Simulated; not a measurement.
# EuTaNO₂: magnetic order against temperature

EuTaNO₂ in the tetragonal space group P4/mmm; a = 4.035 Å and c = 4.109 Å. Classical Heisenberg spins (512 of them), simulated by Monte Carlo with exchange couplings computed with PBEsol with a Hubbard term (U − J = 6.0 eV on Eu, a chosen value on which the result depends).

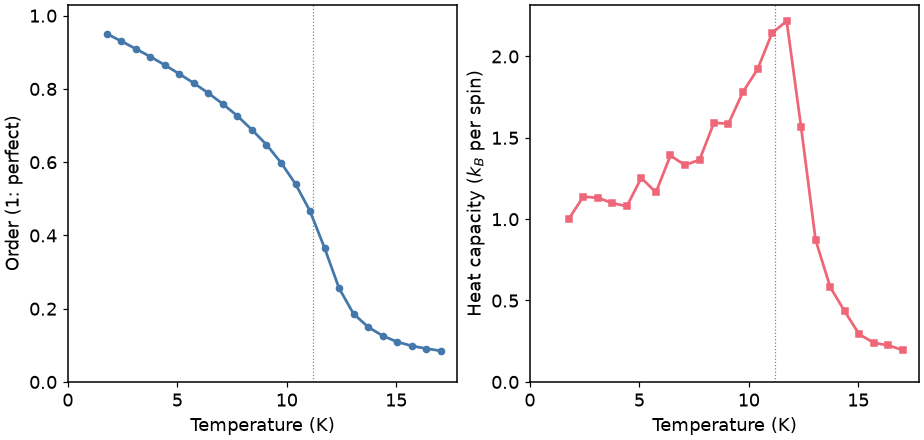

The heat capacity peaks near 11.2 K, where the ferromagnetic order breaks down. Mean-field theory with the same couplings puts the transition at 14.5 K, about 30 % higher, because it leaves out the fluctuations of neighbouring spins. Couplings and temperature belong to the order that was computed; the real material may order differently. Above the peak a little order remains because the simulated piece of crystal is finite, and the scatter of the points is statistical. Towards low temperature the heat capacity tends to one k_B per spin, not to zero: the spins are classical vectors.

The run says nothing on whether this crystal structure is the stable one.

Measured cost: 3.1 min on 4 threads of Arm Neoverse V1, shared host (SCF, exchange couplings and bands, from a saved state, PBEsol+U, spin-polarised, EuTaNO2, 5 atoms, k-mesh 8×8×8, cutoff 420 eV). The earlier runs whose files it reads are not counted.
